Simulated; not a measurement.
# Atomic motion in the optical modes of MoP

MoP, hexagonal, space group P6̄m2 (No. 187); a = 3.226 Å and c = 3.180 Å. Drawn is one of the zone-centre modes. The arrows give direction and relative size of each atom's displacement. Modes computed with r²SCAN+rvv10 from the forces in 1 × 1 × 1 supercells with displaced atoms (a plane-wave cutoff of 500 eV and 18 × 18 × 16 k-points for the unit cell), at the computed lattice constants.

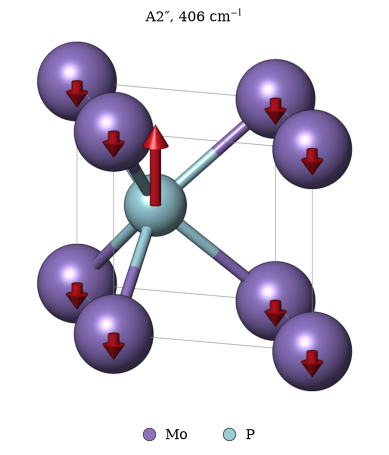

The A2″ mode at 406 cm⁻¹: the P and Mo atoms move against each other, P 3.1 times as far as Mo, the inverse of their mass ratio.

Cost of the run (finite-displacement phonons, r2SCAN+rVV10, MoP, 2 atoms, k-mesh 18×18×16, cutoff 500 eV, supercell 1×1×1): 78 s of wall time on 4 threads of Arm Neoverse V2, shared host.
